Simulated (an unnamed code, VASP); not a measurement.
## Cross-check of RbCdF3 between VASP and the unnamed code

Aim: how closely do two programs agree when they are given the same cell, functional and k mesh?

Program: the unnamed code. Level of theory: plane waves, with VASP 6.6.1 beside it; single point at LDA and dielectric response at LDA. Results are calculated unless marked as measured.

### 1. Starting point

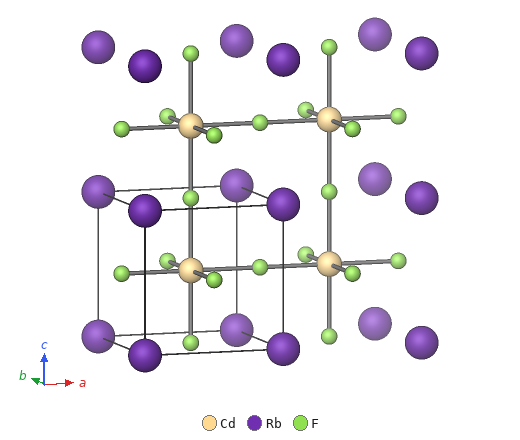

Start, viewed slightly off an axis; cadmium orange, rubidium purple, fluorine green. 2×1×2 cells are drawn. Some periodic images of atoms are drawn too.

### 2. VASP: single point, LDA

A single point gives forces, pressure and levels at one fixed geometry, so differences don't come from the geometry; what else differs is listed under the comparison.

Lines of VASP's logs that name or quote its potential files are left out.

Input file INCAR:

```
SYSTEM = RbCdF3
PREC = Accurate
ENCUT = 420
EDIFF = 1E-08
NELM = 100
ISMEAR = 0
SIGMA = 0.01
LREAL = .FALSE.
ALGO = Normal
GGA = CA
NBANDS = 27
LORBIT = 11
LWAVE = .TRUE.
LCHARG = .FALSE.
KPAR = 4
```

Input file POSCAR:

```
RbCdF3
1.0
    4.4249807300      0.0000000000      0.0000000000
    0.0000000000      4.4249807300      0.0000000000
    0.0000000000      0.0000000000      4.4249807300
Cd Rb F
1 1 3
Direct
    0.5000000000      0.5000000000      0.5000000000
    0.0000000000      0.0000000000      0.0000000000
    0.0000000000      0.5000000000      0.5000000000
    0.5000000000      0.0000000000      0.5000000000
    0.5000000000      0.5000000000      0.0000000000
```

Input file KPOINTS:

```
Automatic mesh
0
Gamma
4 4 4
0 0 0
```

Potentials, in the order of the species: Cd, Rb_sv and F (PBE family, release 64).

The run is started by

```console
> mpirun -np 4 vasp_std
```

Numbers of over 12 decimals in the logs are rounded to 6 here.

The log of the run:

```text
[banner, memory and clock lines left out]
running    4 mpi-ranks, on    1 nodes
 distrk:  each k-point on    1 cores,    4 groups
 distr:  one band on    1 cores,    1 groups

 POSCAR found type information on POSCAR CdRbF
 POSCAR found :  3 types and       5 ions
|                                                                             |
|               ----> ADVICE to this user running VASP <----                  |
|                                                                             |
|     You enforced a specific xc type in the INCAR file but a different       |
|     [... a line on the potential file left out ...]
|     I HOPE YOU KNOW WHAT YOU ARE DOING!                                     |
|                                                                             |

 LDA part: xc-table for (Slater(with rela. corr.)+CA(PZ))
 , standard interpolation
 POSCAR, INCAR and KPOINTS ok, starting setup
 FFT: planning ... GRIDC
 FFT: planning ... GRID_SOFT
 FFT: planning ... GRID
 WAVECAR not read
 entering main loop
       N       E                     dE             d eps       ncg     rms          rms(c)
DAV:   1     0.274957813234E+03    0.27496E+03   -0.20674E+04   540   0.128E+03
DAV:   2    -0.910039987888E+01   -0.28406E+03   -0.27560E+03   632   0.328E+02
DAV:   3    -0.238492217208E+02   -0.14749E+02   -0.14695E+02   656   0.815E+01
DAV:   4    -0.241418401406E+02   -0.29262E+00   -0.29236E+00   797   0.938E+00
DAV:   5    -0.241437541050E+02   -0.19140E-02   -0.19139E-02   649   0.758E-01    0.111E+01
DAV:   6    -0.219876105089E+02    0.21561E+01   -0.74133E+00   737   0.343E+01    0.856E+00
DAV:   7    -0.219517548672E+02    0.35856E-01   -0.86097E-01   587   0.671E+00    0.556E+00
DAV:   8    -0.219034249423E+02    0.48330E-01   -0.33102E-01   609   0.419E+00    0.117E+00
DAV:   9    -0.218827777133E+02    0.20647E-01   -0.86997E-02   597   0.231E+00    0.164E-01
DAV:  10    -0.218831686267E+02   -0.39091E-03   -0.49085E-03   646   0.618E-01    0.118E-01
DAV:  11    -0.218832274394E+02   -0.58813E-04   -0.21227E-04   696   0.155E-01    0.766E-02
DAV:  12    -0.218832183794E+02    0.90600E-05   -0.22385E-04   570   0.118E-01    0.117E-02
DAV:  13    -0.218832173693E+02    0.10101E-05   -0.74301E-06   610   0.206E-02    0.858E-03
DAV:  14    -0.218832171591E+02    0.21023E-06   -0.14937E-06   674   0.105E-02    0.769E-04
DAV:  15    -0.218832171683E+02   -0.92241E-08   -0.93532E-08   650   0.247E-03
   1 F= -.21883217E+02 E0= -.21883217E+02  d E =-.119307E-29
 writing wavefunctions
```

OUTCAR, selected parts (step 2):

```text
ion  position               nearest neighbor table
   1  0.500  0.500  0.500-   3 2.21   4 2.21   5 2.21   5 2.21   4 2.21   3 2.21   2 3.83   2 3.83
                             2 3.83   2 3.83   2 3.83   2 3.83   2 3.83   2 3.83
   2  0.000  0.000  0.000-   3 3.13   4 3.13   5 3.13   3 3.13   4 3.13   3 3.13   5 3.13   3 3.13
                             4 3.13   5 3.13   4 3.13   5 3.13   1 3.83   1 3.83   1 3.83   1 3.83
   3  0.000  0.500  0.500-   1 2.21   1 2.21   2 3.13   2 3.13   2 3.13   2 3.13
   4  0.500  0.000  0.500-   1 2.21   1 2.21   2 3.13   2 3.13   2 3.13   2 3.13
   5  0.500  0.500  0.000-   1 2.21   1 2.21   2 3.13   2 3.13   2 3.13   2 3.13

  LATTYP: Found a simple cubic cell.
 ALAT       =     4.4249807300

 Subroutine GETGRP returns: Found 48 space group operations
 (whereof 48 operations were pure point group operations)

The static configuration has the point symmetry O_h .

 Found     10 irreducible k-points:

   k-points           NKPTS =     10   k-points in BZ     NKDIM =     10   number of bands    NBANDS=     27

   dimension x,y,z NGX =    30 NGY =   30 NGZ =   30
   dimension x,y,z NGXF=    60 NGYF=   60 NGZF=   60

   ENCUT  =  420.0 eV  30.87 Ry    5.56 a.u.   7.39  7.39  7.39*2*pi/ulx,y,z

   NELECT =      42.0000    total number of electrons

 k-points in reciprocal lattice and weights: Automatic mesh
   0.00000000  0.00000000  0.00000000       0.016
   0.25000000  0.00000000  0.00000000       0.094
   0.50000000  0.00000000  0.00000000       0.047
   0.25000000  0.25000000  0.00000000       0.188
   0.50000000  0.25000000  0.00000000       0.188
   0.50000000  0.50000000  0.00000000       0.047
   0.25000000  0.25000000  0.25000000       0.125
   0.50000000  0.25000000  0.25000000       0.188
   0.50000000  0.50000000  0.25000000       0.094
   0.50000000  0.50000000  0.50000000       0.016

 average (electrostatic) potential at core
       1 -39.7813       2 -37.5692       3 -78.3908       4 -78.3908       5 -78.3908

 E-fermi :  -1.7770

 k-point     1 :       0.0000    0.0000    0.0000
  band No.  band energies     occupation
    ...
     17      -3.5571      2.00000
     18      -3.5571      2.00000
     19      -3.4141      2.00000
     20      -3.4141      2.00000
     21      -3.4141      2.00000
     22       1.0406      0.00000
     23       6.0542      0.00000
     24       6.0542      0.00000
     25       6.8378      0.00000
     26       8.7487      0.00000
    ...

 k-point     2 :       0.2500    0.0000    0.0000
  band No.  band energies     occupation
    ...
     17      -3.5985      2.00000
     18      -3.5458      2.00000
     19      -3.5458      2.00000
     20      -3.3870      2.00000
     21      -3.3870      2.00000
     22       2.0591      0.00000
     23       6.0568      0.00000
     24       6.4497      0.00000
     25       7.4231      0.00000
     26       8.3622      0.00000
    ...

 k-point     3 :       0.5000    0.0000    0.0000
  band No.  band energies     occupation
    ...
     17      -3.5697      2.00000
     18      -3.5697      2.00000
     19      -3.5675      2.00000
     20      -3.3211      2.00000
     21      -3.3211      2.00000
     22       3.6223      0.00000
     23       5.0638      0.00000
     24       6.8927      0.00000
     25       8.1204      0.00000
     26       8.1204      0.00000
    ...

  Total       -4.3612117     -4.3612117     -4.3612117     -0.0000000      0.0000000      0.0000000
  in kB      -80.6461429    -80.6461429    -80.6461429     -0.0000000      0.0000000      0.0000000
  external PRESSURE =     -80.6461429 kB  Pullay stress =       0.0000000 kB

  energy-cutoff  :      420.00
  volume of cell :       86.64
      direct lattice vectors                 reciprocal lattice vectors
     4.424980730  0.000000000  0.000000000     0.225989685  0.000000000  0.000000000
     0.000000000  4.424980730  0.000000000     0.000000000  0.225989685  0.000000000
     0.000000000  0.000000000  4.424980730     0.000000000  0.000000000  0.225989685

 POSITION                                       TOTAL-FORCE (eV/Angst)
 -----------------------------------------------------------------------------------
      2.21249      2.21249      2.21249         0.000000      0.000000      0.000000
      0.00000      0.00000      0.00000         0.000000      0.000000      0.000000
      0.00000      2.21249      2.21249         0.000000      0.000000      0.000000
      2.21249      0.00000      2.21249         0.000000      0.000000      0.000000
      2.21249      2.21249      0.00000         0.000000      0.000000      0.000000
 -----------------------------------------------------------------------------------
    total drift:                                0.000000      0.000000     -0.000000

  FREE ENERGIE OF THE ION-ELECTRON SYSTEM (eV)
  ---------------------------------------------------
  free  energy   TOTEN  =       -21.8832171683 eV

  energy  without entropy=      -21.8832171683  energy(sigma->0) =      -21.88321717

 total charge
# of ion       s       p       d       tot
------------------------------------------
    1        0.272   0.242   9.694  10.208
    2        1.929   5.361   0.016   7.306
    3        1.751   4.325   0.000   6.076
    4        1.751   4.325   0.000   6.076
    5        1.751   4.325   0.000   6.076
--------------------------------------------------
tot          7.453  18.579   9.710  35.741

[... 3 further parts left out ...]
```

The run ends at a pressure of -8.06 GPa.

### 3. The unnamed code: single point, LDA

The unnamed code runs on its default PAW (the set named soft_2) files.

The same cell, functional (in two slightly different forms), mesh and smearing now go to the unnamed code, which takes its cutoff from its data sets.

Input file input.yaml:

```yaml
crystal:
  lattice:
    - [4.42498073, 0.0, 0.0]
    - [0.0, 4.42498073, 0.0]
    - [0.0, 0.0, 4.42498073]
  atoms:
    - { symbol: Cd, position: [0.5, 0.5, 0.5] }
    - { symbol: Rb, position: [0.0, 0.0, 0.0] }
    - { symbol: F, position: [0.0, 0.5, 0.5] }
    - { symbol: F, position: [0.5, 0.0, 0.5] }
    - { symbol: F, position: [0.5, 0.5, 0.0] }
hamiltonian:
  xc: lda
  pseudopotentials: { kind: paw }
kpoints:
  mp_grid: { grid: [4, 4, 4] }
scf:
  occupations: { method: gaussian, width: 0.01 }
  n_extra_bands: 5
output:
  forces: true
  stress: true
  eigenvalues: true
```

The run is started by

```console
> dft run input.yaml --threads 2 --pin off --max-ram 4608MiB --backend cpu --events-out ev --progress --plain --runs-dir out
```

The log of the run:

```text
scf.n_extra_bands = 5 over 25 filled bands (N_el = 50.0): the run solves 30 bands
Engine: dft, aarch64-unknown-linux-gnu
Pseudopotentials: kind: paw
Pseudopotential: Cd, paw, valence charge 20, recommended cutoff 420 eV (normal), Cd.paw
Pseudopotential: Rb, paw, valence charge 9, recommended cutoff 420 eV (normal), Rb.paw
Pseudopotential: F, paw, valence charge 7, recommended cutoff 420 eV (normal), F.paw
Functional definition: SPW92
  exchange = slater_x
  correlation = pw_c
Crystal: 5 atoms, lattice volume = 86.643 Å³
Basis set: ecut = 420 eV, 1743 PW (Γ)
Bands: 30, of which v1, the nominal top of the filled ones, is band 25 counted from 1 (24 counted from 0)
Symmetry: 48 space group operations
Space group: Pm-3m (ITA 221), of the structure as read, at distance tolerance 4.4e-5 Å
k-points: 10 of 64
Non-local potential: Cd, projectors of the file, l = 0: 3, l = 1: 2, l = 2: 2, l = 3: 1
Non-local potential: Rb, projectors of the file, l = 0: 3, l = 1: 2, l = 2: 2
Non-local potential: F, projectors of the file, l = 0: 2, l = 1: 2, l = 2: 1
PAW form: soft (Blöchl's): semilocal exchange-correlation on the pseudo side does not see the compensation charge
PAW frozen core: Cd, regenerated for the run's functional, and the local potential with it (the file was generated under x = pbe(κ = 0.804, μ = 0.219515), c = pbe(β = 0.066725))
PAW frozen core: Rb, regenerated for the run's functional, and the local potential with it (the file was generated under x = pbe(κ = 0.804, μ = 0.219515), c = pbe(β = 0.066725))
PAW frozen core: F, regenerated for the run's functional, and the local potential with it (the file was generated under x = pbe(κ = 0.804, μ = 0.219515), c = pbe(β = 0.066725))
PAW one-centre angular grid: Cd, 590 points (default); XC on 64 Gauss nodes
PAW one-centre angular grid: Rb, 110 points (default); XC on 64 Gauss nodes
PAW one-centre angular grid: F, 110 points (default); XC on 64 Gauss nodes
Initial density: superposition of atomic densities (neutral atoms: chi_scale 0, normalization atom), corrected by the library's trained network
Initial wavefunctions: pseudopotential atomic-orbital guess
Functional: x = slater, c = lda
SCF iter   1: F=—  HF=-13673.713117 eV  |F-HF|=—  |Δ(HF+E_count)|=         —  Δρ=1.87e-2  dr2=2.22e-1  ethr=1.77e-3  ⟨swp⟩=6.3  Hψ=1271  notcnv=0
preconditioner: auto → Resta (q_TF=auto, 2.489 Å⁻¹)  ε∞=3.8  [insulator: Δε(μ)=2.631 eV  Ē_g=15.411 eV  σ=0.010 eV  W_gap=1.00  n_scr=26 (ndim 8)  ℏωp=25.9 eV  f_vac=0.093  D(μ)=0.00/eV (n_scr^D=0)  ε∞_Penn≈3.8]
SCF iter   2: F=—  HF=-13673.652945 eV  |F-HF|=—  |Δ(HF+E_count)|=   6.02e-2  Δρ=5.41e-3  dr2=9.20e-3  ethr=4.43e-4  ⟨swp⟩=2.1  Hψ=611  notcnv=0  defer=8
SCF iter   3: F=—  HF=-13673.650511 eV  |F-HF|=—  |Δ(HF+E_count)|=   2.43e-3  Δρ=2.08e-3  dr2=2.39e-3  ethr=1.84e-5  ⟨swp⟩=2.1  Hψ=459  notcnv=0  defer=10
SCF iter   4: F=—  HF=-13673.650015 eV  |F-HF|=—  |Δ(HF+E_count)|=   4.96e-4  Δρ=8.62e-4  dr2=4.45e-4  ethr=4.77e-6  ⟨swp⟩=1.0  Hψ=290  notcnv=0  defer=10
SCF iter   5: F=—  HF=-13673.649911 eV  |F-HF|=—  |Δ(HF+E_count)|=   1.04e-4  Δρ=1.47e-4  dr2=1.58e-5  ethr=8.90e-7  ⟨swp⟩=2.4  Hψ=448  notcnv=0  defer=10
SCF iter   6: F=—  HF=-13673.649915 eV  |F-HF|=—  |Δ(HF+E_count)|=   3.96e-6  Δρ=3.32e-5  dr2=8.82e-7  ethr=3.15e-8  ⟨swp⟩=2.1  Hψ=505  notcnv=0  defer=10
SCF iter   7: F=-13673.649915 eV  HF=-13673.649915 eV  |F-HF|=7.48e-9  |Δ(HF+E_count)|=   1.42e-7  Δρ=5.37e-6  dr2=2.53e-8  ethr=2.00e-10  ⟨swp⟩=9.6  Hψ=1396  notcnv=0
SCF 1 converged in 7 iterations: F = -13673.649915 eV  dr2 = 2.53e-8
  greatest PAW one-centre occupation: 1.000 electrons in one spin orbital (limit 2), on the Cd atom at site 0 (counted from 0), in its partial waves of l = 0
SCF converged after 7 iterations
Free energy (F): -13673.649915 eV
Harris-Foulkes:  -13673.649915 eV  (|F-HF|=7.48e-9)
Internal energy: -13673.649915 eV  (E = F + TS)
E sigma→0 (E₀):  -13673.649915 eV
Fermi energy:    5.391931 eV
--- Per-component energies (eV) ---
  E_band       = -662.978092
  E_kinetic    = 1311.882296
  E_local      = -6472.726574  (includes V_loc(G=0)·N_el)
  E_nonlocal   = 448.664146
  E_hartree    = 2747.332905
  E_xc         = -537.166835
  E_vxc        = -658.860926  (∫ρ·V_xc dr)
  E_paw        = -7036.060838  (= ΣΔE_a)
  E_vpaw       = -786.607336  (= ΣTr[D̂ρ^β])
  E_aug_tail   = 0.006069  (compensation charges beyond the density's cutoff)
  E_ewald      = -4136.958667
  E_core_change = 1.377583  (= ΣΔE_core)
  E_smearing   = -0.000000  (= −TS)
  E_closure    = 0.000000  (closes the sum)
  Σ components = -13673.649915   (vs F -13673.649915, Δ=0.00e0)
--- Forces (eV/Å), atoms counted from 1 ---
  atom   1  Cd     0.00000000    -0.00000000     0.00000000
  atom   2  Rb    -0.00000000     0.00000000    -0.00000000
  atom   3  F      0.00000000    -0.00000000    -0.00000000
  atom   4  F      0.00000000    -0.00000000     0.00000000
  atom   5  F      0.00000000    -0.00000000     0.00000000
  max |Σ_I F_I| component: 1.66e-28 eV/Å
--- Stress (GPa, compression-positive) ---
       -4.251157       0.000000       0.000000
        0.000000      -4.251157      -0.000000
        0.000000      -0.000000      -4.251157
  P = ⅓ Tr σ = -4.2512 GPa (-42.512 kbar)
--- Band table (eV; the first three rows and the last of 10) ---
  k-point 0: bands = [... 21 lower, 2.2538, 2.3860, 2.3860, 2.3860, 6.8424, 11.8792, 11.8792, 12.6234, ... 1 higher]
  k-point 1: bands = [... 21 lower, 2.2606, 2.2606, 2.4171, 2.4171, 7.8591, 11.8619, 12.2714, 13.2200, ... 1 higher]
  k-point 2: bands = [... 21 lower, 2.2355, 2.2355, 2.4869, 2.4869, 9.4148, 10.8655, 12.7094, 13.9175, ... 1 higher]
  k-point 9: bands = [... 21 lower, 2.6715, 2.6715, 3.9414, 3.9414, 11.3301, 11.3301, 11.3301, 12.3669, ... 1 higher]
```

Run time: 1.7 s. Hardware: 2 threads of Arm Neoverse N1, shared host; peak memory 0.3 GiB; 2.9 s of CPU time.

The run ends at a pressure of -4.25 GPa.

### 4. Side by side

Known differences besides the PAW data sets themselves: the two LDA forms differ slightly; the data sets hold 50 valence electrons in the unnamed code (default PAW (the set named soft_2) files) and 42 in VASP; the unnamed code makes its cores anew for this functional, VASP keeps those of its PBE data sets. Total energies have different zeros and are not compared.

Both answers:

| quantity | unnamed code | VASP | difference |
| --- | --- | --- | --- |
| pressure (GPa) | -4.25 | -8.06 | +3.81 |
| gap on the k mesh (eV) | 2.901 | 2.895 | +0.006 |

The unnamed code's pressure holds a Pulay correction of 0.61 GPa; VASP's holds none.

### 5. What moves the difference

The difference is large enough to ask for its cause, so further runs change the set-up of one program at a time, as the table lists.

| run | difference in pressure (GPa) |
| --- | --- |
| as above | 3.8 |
| cores kept as stored, as VASP does, whose cores stay as stored | 3.8 |
| unnamed code's all-electron LAPW method | 3.8 |
| unnamed code's larger PAW set (cutoff 1300 eV) | 3.8 |
| norm-conserving potentials (cutoff 1388 eV) | 3.8 |

Wall times of the further runs, in the table's order: the unnamed code 2.1 s, the unnamed code 23 s, the unnamed code 9.8 s and the unnamed code 7.6 s, on 2 threads of Arm Neoverse N1, shared host.

(Part 1 of 2 ends here.)

[Lines on the potential files, build, host, timing and source positions are cut from VASP's logs without a mark.]

[Logs are printed without paths, hosts, clocks, repeated set-up lines and the standing remarks that a program may print on its own settings, such as how far it seeks lower states.]

[Hosts, paths, dates, database ids (printed as entryN), source tags and the programs' standing remarks are cut or masked in the printed files.]
